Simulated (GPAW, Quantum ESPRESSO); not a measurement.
# Near-edge structure at the F K edge of CaF2 (Fluorite, Fm-3m), part 2 of 4

Do two independent programs agree on the F K edge of CaF2 (Fluorite, Fm-3m)? The same cell and functional are run with XSpectra and with GPAW.

Quantum ESPRESSO 7.5 and GPAW 26.7.0; core-hole supercells, plane-wave PAW PBE.

So far. Step 2 (The field without a hole (Quantum ESPRESSO)): The mesh shows a gap of 7.29 eV, so the hole is first treated in a charged cell, without the excited electron. Step 3 (Spectrum without a core hole, F atom 2 (Quantum …): Main maxima below 24 eV (height): 1.3 eV (1.22), 3.7 eV (2.30), 7.3 eV (1.23), 8.1 eV (1.22), 10.3 eV (1.46) and 18.3 eV (1.24). A K edge sees empty p states on the absorber.

**6. The atom with a core hole (Quantum ESPRESSO)**

Level of this step: all-electron atom with a core hole and its PAW potential, PBE, scalar-relativistic (Quantum ESPRESSO).

The frozen core must hold the hole, so the absorber gets a data set of its own.

F.pbe-n-kjpaw-1sch.ld1.in reads:

```
&input
   title='F', zed=9., rel=1, iswitch=3, dft='PBE',
   config='1s1 2s2 2p6'
/
&inputp
   file_pseudopw='F.pbe-n-kjpaw-1sch.UPF', author='',
   lpaw=.true.,
   pseudotype=3,
   lloc=-1,
   rcloc=0.9,
   which_augfun='PSQ',
   rmatch_augfun_nc=.true.,
   nlcc=.true.,
   new_core_ps=.true.,
   rcore=0.7,
   tm=.true.,
   zval=8,
   lgipaw_reconstruction=.true., use_paw_as_gipaw=.true.
/
4
2S  1  0  2.00  0.00  1.00  1.30  0.0
2S  1  0  0.00  0.40  1.00  1.30  0.0
2P  2  1  6.00  0.00  0.90  1.40  0.0
2P  2  1  0.00  0.15  0.90  1.40  0.0
```

Started as:

```bash
ld1.x < F.pbe-n-kjpaw-1sch.ld1.in > F.pbe-n-kjpaw-1sch.ld1.out
```

Log:

```text
     [... banner and references ...]
PAW data will be used for GIPAW calculation
     --------------------------- All-electron run ----------------------------

     F
     scalar relativistic calculation

     atomic number is  9.00
     dft =PBE   lsd =0 sic =0 latt =0  beta=0.20 tr2=1.0E-14
     Exchange-correlation= PBE
                           (   1   4   3   4   0   0   0)
     mesh =1105 r(mesh) =  99.76081 a.u. xmin = -7.00 dx = 0.01250
     1 Ry =  13.60569312 eV, c = 137.03599908

     n l     nl                  e(Ry)          e(Ha)          e(eV)
     1 0     1S 1( 1.00)       -53.7176       -26.8588      -730.8650
     2 0     2S 1( 2.00)        -2.3873        -1.1937       -32.4815
     2 1     2P 1( 6.00)        -1.0158        -0.5079       -13.8204

     final scf error:  9.3E-16 reached in  26 iterations

     Etot =    -149.136729 Ry,     -74.568364 Ha,   -2029.108564 eV

     Ekin =     148.815989 Ry,      74.407994 Ha,    2024.744676 eV
     Encl =    -370.415504 Ry,    -185.207752 Ha,   -5039.759674 eV
     Eh   =      89.485097 Ry,      44.742548 Ha,    1217.506763 eV
     Exc  =     -17.022310 Ry,      -8.511155 Ha,    -231.600329 eV

     normalization and overlap integrals

     s(1S/1S) =  1.000000  <r> =   0.1706  <r2> =    0.0392  r(max) =   0.1111
     s(1S/2S) = -0.000309
     s(2S/2S) =  1.000000  <r> =   0.9474  <r2> =    1.0970  r(max) =   0.7155
     s(2P/2P) =  1.000000  <r> =   0.9769  <r2> =    1.2797  r(max) =   0.6236

     ------------------------ End of All-electron run ------------------------

     --------------------- Generating PAW atomic setup --------------------

      Generating local potential from pseudized AE potential:
      Matching radius rcloc =   0.9000

[...]
(   1   4   3   4   0   0   0)
     mesh =1105 r(mesh) =  99.76081 a.u. xmin = -7.00 dx = 0.01250
     1 Ry =  13.60569312 eV, c = 137.03599908

     n l     nl                  e(Ry)          e(Ha)          e(eV)
[...]
final scf error:  9.3E-16 reached in  26 iterations

     Etot =    -149.136729 Ry,     -74.568364 Ha,   -2029.108564 eV

     Ekin =     148.815989 Ry,      74.407994 Ha,    2024.744676 eV
     Encl =    -370.415504 Ry,    -185.207752 Ha,   -5039.759674 eV
     Eh   =      89.485097 Ry,      44.742548 Ha,    1217.506763 eV
     Exc  =     -17.022310 Ry,      -8.511155 Ha,    -231.600329 eV

     normalization and overlap integrals

     s(1S/1S) =  1.000000  <r> =   0.1706  <r2> =    0.0392  r(max) =   0.1111
     s(1S/2S) = -0.000309
     s(2S/2S) =  1.000000  <r> =   0.9474  <r2> =    1.0970  r(max) =   0.7155
     s(2P/2P) =  1.000000  <r> =   0.9769  <r2> =    1.2797  r(max) =   0.6236

     ------------------------ End of All-electron run ------------------------

     ---------------------- Testing the pseudopotential ----------------------

     F
     scalar relativistic calculation

     atomic number is  9.00   valence charge is  8.00
     dft = SLA  PW   PBX  PBC   lsd =0 sic =0 latt =0  beta=0.20 tr2=1.0E-14
     mesh =1105 r(mesh) =  99.76081 xmin = -7.00 dx = 0.01250

     n l     nl             e AE (Ry)        e PS (Ry)    De AE-PS (Ry)
     1 0     2S   1( 2.00)       -2.38734       -2.38734        0.00000
     2 1     2P   1( 6.00)       -1.01578       -1.01578        0.00000

     eps = 4.1E-17  iter =  4

     Etot =    -149.136729 Ry,     -74.568364 Ha,   -2029.108564 eV
     Etotps =   -73.600392 Ry,     -36.800196 Ha,   -1001.384345 eV

     Ekin =      70.206890 Ry,      35.103445 Ha,     955.213402 eV
     Encl =    -188.305643 Ry,     -94.152822 Ha,   -2562.028797 eV
     Ehrt =      61.520669 Ry,      30.760335 Ha,     837.031343 eV
     Ecxc =     -17.022308 Ry,      -8.511154 Ha,    -231.600293 eV
     (Ecc =      -0.030274 Ry,      -0.015137 Ha,      -0.411898 eV)

     ---------------------- End of pseudopotential test ----------------------
```

Wall time 0.63 s (1 MPI rank of Arm Neoverse V2, shared host); peak memory 0.12 GiB.

Removing the core electron and adding it to the valence shell costs the free atom 685.1 eV.

**7. Supercell with FCH, F atom 2 (Quantum ESPRESSO)**

The holes are 5.5 Å apart. The excited electron is left out and a uniform background balances the charge.

scf.in reads:

```
&control
   calculation='scf', prefix='x', pseudo_dir='../pp', outdir='tmp', tprnfor=.true.
/
&system
   ibrav=0, nat=12, ntyp=3, nbnd=52
   ecutwfc=57, ecutrho=360
   occupations='fixed'
   tot_charge=1
/
&electrons
   conv_thr=1.2e-07, electron_maxstep=120
   mixing_beta=0.5
/
ATOMIC_SPECIES
Ca 1.0 Ca.pbe-spn-kjpaw.UPF
F0 1.0 F.pbe-n-kjpaw-1sch.UPF
F 1.0 F.pbe-n-kjpaw.UPF
CELL_PARAMETERS angstrom
  0.00000000 -5.46200000 0.00000000
  -5.46200000 0.00000000 0.00000000
  0.00000000 0.00000000 -5.46200000
ATOMIC_POSITIONS crystal
Ca   0.00000000 0.00000000 0.00000000
Ca   0.50000000 0.00000000 0.50000000
Ca   0.00000000 0.50000000 0.50000000
Ca   0.50000000 0.50000000 0.00000000
F0   0.25000000 0.25000000 0.25000000
F    0.75000000 0.25000000 0.75000000
F    0.25000000 0.75000000 0.75000000
F    0.75000000 0.75000000 0.25000000
F    0.75000000 0.75000000 0.75000000
F    0.25000000 0.75000000 0.25000000
F    0.75000000 0.25000000 0.25000000
F    0.25000000 0.25000000 0.75000000
K_POINTS automatic
4 4 4 0 0 0
```

Started as:

```bash
OMP_NUM_THREADS=1 mpirun --oversubscribe --bind-to none -np 4 pw.x -nk 4 -in scf.in > scf.out
```

Log:

```text
     [... banner and references ...]
[banner, memory and clock lines left out]
using ibrav=0 with symmetry is DISCOURAGED, use correct ibrav instead

     G-vector sticks info

     bravais-lattice index     =            0
     lattice parameter (alat)  =      10.3217  a.u.
     unit-cell volume          =    1099.6429 (a.u.)^3
     number of atoms/cell      =           12
     number of atomic types    =            3
     number of electrons       =        96.00
     number of Kohn-Sham states=           52
     kinetic-energy cutoff     =      57.0000  Ry
     charge density cutoff     =     360.0000  Ry
     scf convergence threshold =      1.2E-07
     mixing beta               =       0.5000
     number of iterations used =            8  plain     mixing
     Exchange-correlation= SLA  PW   PBX  PBC
                           (   1   4   3   4   0   0   0)

     celldm(1)=  10.321684  celldm(2)=   0.000000  celldm(3)=   0.000000
     celldm(4)=   0.000000  celldm(5)=   0.000000  celldm(6)=   0.000000

     crystal axes: (cart. coord. in units of alat)
               a(1) = (   0.000000  -1.000000   0.000000 )
               a(2) = (  -1.000000   0.000000   0.000000 )
               a(3) = (   0.000000   0.000000  -1.000000 )

     reciprocal axes: (cart. coord. in units 2 pi/alat)
               b(1) = ( -0.000000 -1.000000 -0.000000 )
               b(2) = ( -1.000000 -0.000000 -0.000000 )
               b(3) = ( -0.000000 -0.000000 -1.000000 )

     PseudoPot. #1 for Ca:     Pseudo is Projector augmented-wave + core cor, Zval = 10.0

     ../pp/F.pbe-n-kjpaw-1sch.UPF
     Pseudo is Projector augmented-wave + core cor, Zval =  8.0
     Shape of augmentation charge: PSQ
[...]
estimated scf accuracy    <       0.00000486 Ry

     iteration # 11     ecut=    57.00 Ry     beta= 0.50
     Davidson diagonalization with overlap
     ethr =  5.06E-09,  avg # of iterations =  5.2

     End of self-consistent calculation

          k =-0.0000-0.0000-0.0000 (  8025 PWs)   bands (ev):

   -32.5394 -32.4890 -32.4890 -32.4890 -25.7078 -16.6724 -16.6724 -16.3158
   -15.9559 -15.6175 -15.6175 -15.1400 -13.7114 -13.7114 -13.7114 -13.5049
   -13.5049 -13.5049 -13.4298 -13.4298 -13.4298 -13.0182 -12.7108 -12.7108
    -6.9290  -6.9290  -6.9290   1.2155   1.2155   1.2155   1.9069   1.9069
     1.9069   2.0471   2.0471   2.0471   2.3830   2.3830   2.3830   3.4575
     3.4575   3.4575   3.6399   3.6399   3.6399   3.9714   3.9714   3.9714
    10.4632  11.5259  11.5259  11.5259

     [... bands of 9 further k-points ...]

     highest occupied, lowest unoccupied level (ev):     3.9714   10.4632

!    total energy              =   -1025.70126386 Ry
     total all-electron energy =     -6993.210717 Ry
     estimated scf accuracy    <       0.00000010 Ry

     The total energy is the sum of the following terms:
     one-electron contribution =    -278.03053544 Ry
     hartree contribution      =     193.24628918 Ry
     xc contribution           =    -127.85909294 Ry
     ewald contribution        =    -489.73352031 Ry
     one-center paw contrib.   =    -323.32440435 Ry

     convergence has been achieved in  11 iterations

     Forces acting on atoms (cartesian axes, Ry/au):

     atom    1 type  1   force =     0.05430735    0.05430735    0.05430735
     atom    2 type  1   force =     0.05430735   -0.05430735   -0.05430735
     atom    3 type  1   force =    -0.05430735    0.05430735   -0.05430735
[...]
atom   11 type  3   force =    -0.00000000   -0.00000000   -0.00000000
     atom   12 type  3   force =    -0.00000000   -0.00000000   -0.00000000

     Total force =     0.188126     Total SCF correction =     0.001016

     XML data file, charge density, pseudopotentials, collected wavefunctions
```

It took 41 s on 4 MPI ranks; peak memory 0.27 GiB; 2.7 min of CPU time.

Energy with the hole: -95147.479 eV, cores included.

**8. Spectrum with FCH, F atom 2 (Quantum ESPRESSO)**

The Lanczos recursion gives the spectrum without computing empty bands; each polarisation needs a run of its own on the full k mesh. xe0 is set between filled and empty states, and states below it are cut. The file of filecore holds the core orbital, taken from the hole-free data set.

xspectra.in reads:

```
&input_xspectra
   calculation='xanes_dipole', edge='K'
   prefix='x', outdir='tmp', xiabs=2, xe0=7.2173
   xonly_plot=.false., x_save_file='xanes.sav'
   xniter=3000, xcheck_conv=20, xerror=0.005
   xcoordcrys=.false., xepsilon(1)=1, xepsilon(2)=0, xepsilon(3)=0
/
&plot
   xnepoint=413, xemin=-10, xemax=45, terminator=.true., cut_occ_states=.true.
   xgamma=0.4
/
&pseudos
   filecore='../F.wfc'
/
&cut_occ
   cut_desmooth=0.1, cut_stepl=0.05, cut_stepu=0.05, cut_ierror=1e-5
/
4 4 4 0 0 0
```

Started as:

```bash
OMP_NUM_THREADS=1 mpirun --oversubscribe --bind-to none -np 4 xspectra.x -nk 4 -in xspectra.in > xspectra.out
```

Log:

```text
     [... banner and references ...]
Reading input_file

     calculation: xanes_dipole

     xepsilon  [cartesian coordinates]:   1.000000   0.000000   0.000000

     xonly_plot: FALSE
        => complete calculation: Lanczos + spectrum plot

     filecore (core-wavefunction file): ../F.wfc

     main plot parameters:
        cut_occ_states: TRUE
        gamma_mode:  constant
        -> using xgamma [eV]:  0.40
        xemin [eV]: -10.00
        xemax [eV]:  45.00
        xnepoint:  413
        xe0 [eV]:   7.217300 (energy zero read in input file)

     WARNING: variable ef_r is obsolete

                      Reading SCF save directory: x.save

     tmp/x.save/

     Exchange-correlation= PBE
                           (   1   4   3   4   0   0   0)

     G-vector sticks info

                           Getting the Fermi energy

     From SCF save directory:
        ehomo [eV]:    3.9714 (highest occupied level)
        elumo [eV]:   10.4632 (lowest occupied level)
        ef    [eV]:    3.9714

     -> ef (in eV) will be written in x_save_file

                           Energy zero of the spectrum

     -> ef will NOT be used as energy zero of the spectrum
       (because xe0 read in input file)

     G-vector sticks info

     bravais-lattice index     =            0
     lattice parameter (alat)  =      10.3217  a.u.
     unit-cell volume          =    1099.6429 (a.u.)^3
     number of atoms/cell      =           12
     number of atomic types    =            3
     number of electrons       =        96.00
     number of Kohn-Sham states=           52
     kinetic-energy cutoff     =      57.0000  Ry
     charge density cutoff     =     360.0000  Ry
     Exchange-correlation= PBE
                           (   1   4   3   4   0   0   0)

     celldm(1)=  10.321684  celldm(2)=   0.000000  celldm(3)=   0.000000
     celldm(4)=   0.000000  celldm(5)=   0.000000  celldm(6)=   0.000000

     crystal axes: (cart. coord. in units of alat)
               a(1) = (   0.000000  -1.000000   0.000000 )
               a(2) = (  -1.000000   0.000000   0.000000 )
               a(3) = (   0.000000   0.000000  -1.000000 )

     reciprocal axes: (cart. coord. in units 2 pi/alat)
               b(1) = ( -0.000000 -1.000000 -0.000000 )
               b(2) = ( -1.000000 -0.000000 -0.000000 )
               b(3) = ( -0.000000 -0.000000 -1.000000 )

     PseudoPot. #1 for Ca:     Pseudo is Projector augmented-wave + core cor, Zval = 10.0

     ../pp/F.pbe-n-kjpaw-1sch.UPF
     Pseudo is Projector augmented-wave + core cor, Zval =  8.0
     Shape of augmentation charge: PSQ
     Using radial grid of 1105 points,  4 beta functions with:
                l(1) =   0
                l(2) =   0
                l(3) =   1
                l(4) =   1
     Q(r) pseudized with 0 coefficients

     ../pp/F.pbe-n-kjpaw.UPF
     Pseudo is Projector augmented-wave + core cor, Zval =  7.0
     Shape of augmentation charge: PSQ
     Using radial grid of 1105 points,  4 beta functions with:
                l(1) =   0
                l(2) =   0
                l(3) =   1
                l(4) =   1
     Q(r) pseudized with 0 coefficients

     atomic species   valence    mass     pseudopotential
     Ca               10.00     1.00000     Ca( 1.00)
     F0                8.00     1.00000     F ( 1.00)
     F                 7.00     1.00000     F ( 1.00)

     24 Sym. Ops. (no inversion) found

   Cartesian axes

     site n.     atom                  positions (alat units)
         1        Ca     tau(   1) = (   0.0000000   0.0000000   0.0000000  )
         2        Ca     tau(   2) = (   0.0000000  -0.5000000  -0.5000000  )
         3        Ca     tau(   3) = (  -0.5000000   0.0000000  -0.5000000  )
         4        Ca     tau(   4) = (  -0.5000000  -0.5000000   0.0000000  )
         5        F0     tau(   5) = (  -0.2500000  -0.2500000  -0.2500000  )
         6        F      tau(   6) = (  -0.2500000  -0.7500000  -0.7500000  )
         7        F      tau(   7) = (  -0.7500000  -0.2500000  -0.7500000  )
[...]
k(    3) = (  -0.0000000  -0.0000000  -0.5000000), wk =   0.0312500
        k(    4) = (  -0.0000000  -0.0000000  -0.7500000), wk =   0.0312500
        k(    5) = (  -0.2500000  -0.0000000  -0.0000000), wk =   0.0312500
[...]
k(   62) = (  -0.7500000  -0.7500000  -0.2500000), wk =   0.0312500
        k(   63) = (  -0.7500000  -0.7500000  -0.5000000), wk =   0.0312500
        k(   64) = (  -0.7500000  -0.7500000  -0.7500000), wk =   0.0312500

     Dense  grid:   126923 G-vectors     FFT dimensions: (  64,  64,  64)

     Smooth grid:    63989 G-vectors     FFT dimensions: (  50,  50,  50)

     The potential is recalculated from file :
     tmp/x.save/charge-density

     Starting wfcs are   64 atomic wfcs
     Checking if some PAW data can be deallocated...

               Reading core wavefunction file for the absorbing atom

     ../F.wfc successfully read

                              Attributing the PAW radii
                     for the absorbing atom [units: Bohr radius]

        PAW proj 1: r_paw(l= 0)= 1.95  (1.5*r_cut)
        PAW proj 2: r_paw(l= 0)= 1.95  (1.5*r_cut)
        PAW proj 3: r_paw(l= 1)= 2.10  (1.5*r_cut)
        PAW proj 4: r_paw(l= 1)= 2.10  (1.5*r_cut)

        NB: The calculation will not necessary use all these r_paw values.
            - For a edge in the electric-dipole approximation,
              only the r_paw(l=1) values are used.
            - For a K edge in the electric-quadrupole approximation,
              only the r_paw(l=2) values are used.

            - For a L2 or L3 edge in the electric-quadrupole approximation,

              all projectors (s, p and d) are used.

                          Starting XANES calculation
                     in the electric dipole approximation

     Method of calculation based on the Lanczos recursion algorithm
        - STEP 1: Construction of a kpoint-dependent Lanczos basis,
          in which the Hamiltonian is tridiagonal (each 'iter'
          corresponds to the calculation of one more Lanczos vector)
        - STEP 2: Calculation of the cross-section as a continued fraction
          averaged over the k-points.

     ... Begin STEP 1 ...

        Radial transition matrix element(s) used in the calculation of the
        initial vector of the Lanczos basis (|tilde{phi}_abs> normalized)
        | For PAW proj. (l=1) #1: radial matrix element =   0.145259052
        | For PAW proj. (l=1) #2: radial matrix element =   0.191705787

NB: the    16 k-point are not all listed below because npool=  4
        |-------------------------------------------------------------
        ! k-point #     1:  (-0.0000, -0.0000, -0.0000),  0.0312,   1
        |-------------------------------------------------------------
 okvan= T
        |   Norm of the initial Lanczos vector: 0.81894407E-01
        |   Estimated error at iter     20:   1.00000732
        |   Estimated error at iter     40:   0.30243781
        |   Estimated error at iter     60:   0.14518920
        |   Estimated error at iter     80:   0.07175706
        |   Estimated error at iter    100:   0.12975500
[...]
!   => CONVERGED at iter    240 with error=  0.00452615
        |-------------------------------------------------------------
        ! k-point #     2:  (-0.0000, -0.0000, -0.2500),  0.0312,   1
        |-------------------------------------------------------------
 okvan= T
        |   Norm of the initial Lanczos vector: 0.81896428E-01
[...]
!   => CONVERGED at iter    340 with error=  0.00331004
        |-------------------------------------------------------------
     [... 13 further k-points ...]
        ! k-point #    16:  (-0.7500, -0.0000, -0.7500),  0.0312,   1
        |-------------------------------------------------------------
 okvan= T
        |   Norm of the initial Lanczos vector: 0.81875311E-01
[...]
|   Estimated error at iter    360:   0.01037262
        |   Estimated error at iter    380:   0.00923777
        |   Estimated error at iter    400:   0.00557457
        !   => CONVERGED at iter    420 with error=  0.00404300

     Results of STEP 1 successfully written in x_save_file
     x_save_file name:
     ->  xanes.sav
     x_save_file version:  2

     ... End STEP 1 ...

     ... Begin STEP 2 ...

     The spectrum is calculated using the following parameters:
        xe0 [eV]:    7.2173
        the occupied states are elimintate from the spectrum
        xemin [eV]: -10.00
        xemax [eV]:  45.00
        xnepoint:  413
        constant broadening parameter [eV]:    0.400
        Core level energy [eV]:  -696.7
         (from electron binding energy of neutral atoms in X-ray data booklet)

     Cross-section successfully written in xanes.dat

     ... End STEP 2 ...

                                END JOB XSpectra
```

Elapsed: 51 s, on 4 MPI ranks; peak memory 0.2 GiB.

The F K spectrum, F atom 2, full core hole (charged cell) (energy from the lowest empty level; intensity scaled to a mean of 1 over the first 20 eV; the points at xe0, where the cut of filled states can leave a spike, are interpolated):

```
E (eV)  intensity
  -2.0       0.06
  -0.5       0.14
   1.0       1.10
   2.5       1.22
   4.0       1.36
   5.5       0.65
   7.0       1.31
   8.5       1.02
  10.0       1.20
  11.5       0.74
  13.0       0.78
  14.5       0.74
  16.0       0.71
  17.5       1.17
  19.0       0.71
  20.5       0.54
  22.0       0.44
  23.5       0.44
  25.0       0.78
  26.5       1.00
  28.0       1.39
  29.5       1.08
  31.0       0.89
```

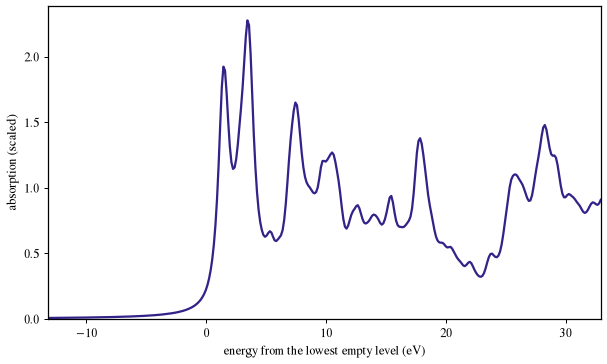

The F K edge, F atom 2, full core hole (charged cell): main maxima at 1.4, 3.4 and 7.4 eV.

Main maxima below 24 eV (height): 1.4 eV (1.92), 3.4 eV (2.28), 7.4 eV (1.65), 10.5 eV (1.27), 15.5 eV (0.94) and 17.9 eV (1.38). 

The hole costs E(hole) − E(ground) = 685.55 eV, and the lowest empty level of the hole cell lies at 10.46 eV, which puts the zero at 696.02 eV. One term is added: -9.97 eV, since the hole is spin-paired here and a spin-polarised one costs that much less in the free atom (computed apart). The photon energy is then 686.05 eV. The functional and the charged cell's background leave an error of a few eV in such absolute values.

(Continued in part 3 of 4.)

[Banner, clock and machine lines of the logs are left out without a mark of their own.]

[Logs are printed without paths, hosts, clocks, repeated set-up lines and the standing remarks that a program may print on its own settings, such as how far it seeks lower states.]

[Hosts, paths, dates, database ids (printed as entryN), source tags and the programs' standing remarks are cut or masked in the printed files.]

[Lists of maxima count a maximum above −3 eV only where it reaches 4 % of the highest in the window and stands out from its surroundings by 2 % of it (1.5 % where it reaches 55 %); shoulders and weaker maxima are passed over, and of the rest the first, up to two pre-edge ones and the few strongest are named.]
